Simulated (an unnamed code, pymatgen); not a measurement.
# Which functional gets the lattice constants of TiFe right?

TiFe, cubic, space group Pm3̄m (No. 221); a = 2.976 Å, as measured (Metallurgical Transactions 3, 627 (1972)). The cell and the atoms were relaxed at zero pressure with eight functionals in the unnamed code.

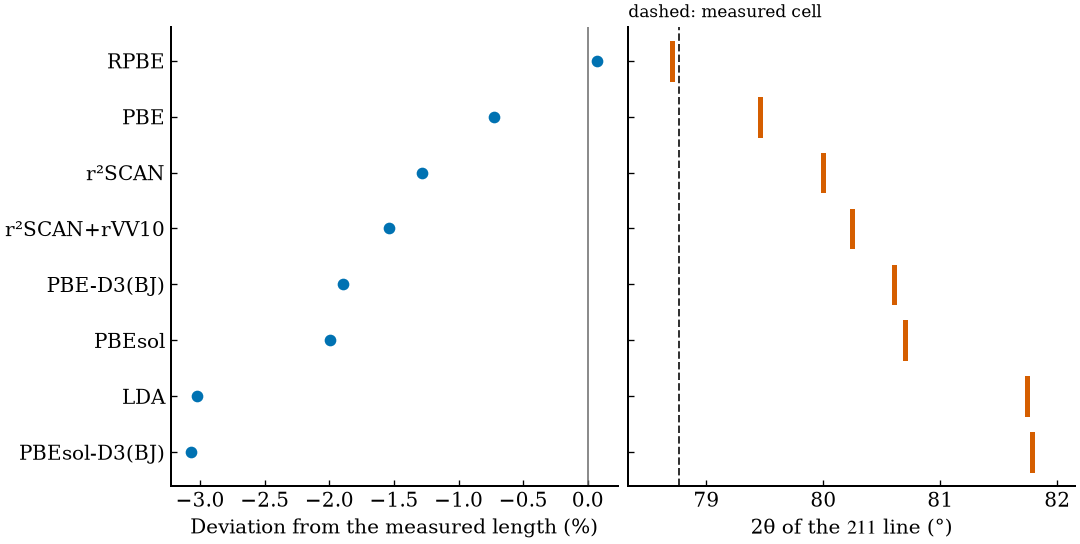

The volume deviates by −8.9 % with PBEsol-D3(BJ), the smallest cell, to +0.2 % with RPBE, the largest. LDA, PBEsol and PBE follow in their usual order: LDA binds most strongly, PBE least. The dispersion correction in PBE-D3(BJ) makes the cell's volume 3.5 % smaller than with PBE alone. In a powder pattern that matters: with Cu Kα radiation (1.5418 Å) the (211) line stands at 78.77° for the measured cell and between 78.70° and 81.78° for the computed ones, a smaller cell giving the larger angle. The computed cells leave out thermal expansion and zero-point motion, which usually make a real cell slightly larger; the temperature of the measurement isn't recorded.

| functional | a (Å) | volume (%) |
| --- | --- | --- |
| measured | 2.976 |  |
| PBEsol-D3(BJ) | 2.885 | −8.9 |
| LDA | 2.886 | −8.8 |
| PBEsol | 2.917 | −5.9 |
| PBE-D3(BJ) | 2.920 | −5.6 |
| r²SCAN+rVV10 | 2.930 | −4.5 |
| r²SCAN | 2.938 | −3.8 |
| PBE | 2.954 | −2.2 |
| RPBE | 2.978 | +0.2 |

Wall times of the underlying runs (TiFe), all on 4 threads of Arm Neoverse V1, shared host:

| program | run | level | atoms | k-mesh | cutoff | wall time |
| --- | --- | --- | --- | --- | --- | --- |
| pymatgen | X-ray powder pattern | – | – | – | – | 1.8 s |
| unnamed code | cell relaxation | PBEsol, spin-polarised | 2 | 11×11×11 | 420 eV | 6.8 s |
| unnamed code | cell relaxation | PBE, spin-polarised | 2 | 11×11×11 | 420 eV | 6.1 s |
| unnamed code | cell relaxation | LDA, spin-polarised | 2 | 11×11×11 | 420 eV | 8.5 s |
| unnamed code | cell relaxation | PBE-D3(BJ), spin-polarised | 2 | 11×11×11 | 420 eV | 6.5 s |
| unnamed code | cell relaxation | RPBE, spin-polarised | 2 | 11×11×11 | 420 eV | 4.4 s |
| unnamed code | cell relaxation | r2SCAN, spin-polarised | 2 | 11×11×11 | 500 eV | 36 s |
| unnamed code | cell relaxation | r2SCAN+rVV10, spin-polarised | 2 | 11×11×11 | 500 eV | 31 s |
| unnamed code | cell relaxation | PBEsol-D3(BJ), spin-polarised | 2 | 11×11×11 | 420 eV | 6.8 s |
